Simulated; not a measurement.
# Structure of PbO₂

PbO₂ (space group Fm3̄m, No. 225), with a = 5.329 Å. The picture shows the structure after relaxing cell and atoms with PBEsol.

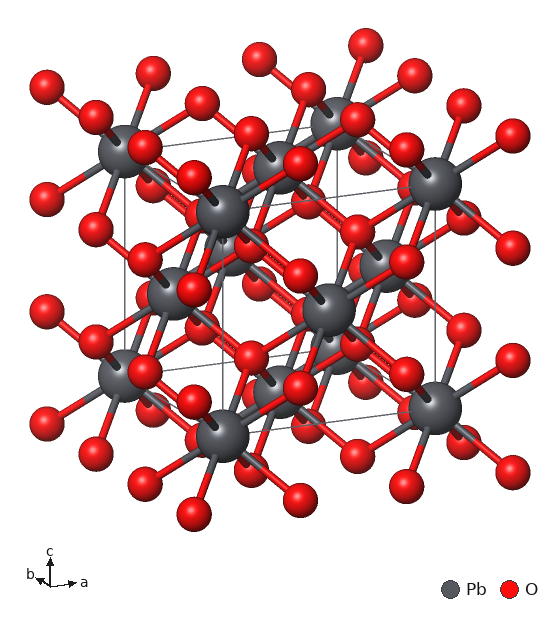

Thin lines mark the conventional cell. Atoms beyond the cell are drawn where they complete the neighbours of those inside.

## Questions

1. By how many O atoms is Pb surrounded, and in which shape?
2. And seen from O: to which atoms is it bound?
3. Which formula do these two numbers give?

## Answers

1. Eight O, at the corners of a regular cube, 2.31 Å away.
2. To four Pb.
3. Each Pb has 8 bonds to O and each O has 4 to Pb, so there are 8/4 = 2 O for each Pb: PbO₂.

The run (cell relaxation, PBEsol, PbO2, 3 atoms, k-mesh 14×14×14, cutoff 420 eV) took 3.7 s on 4 threads of Arm Neoverse V1, shared host.
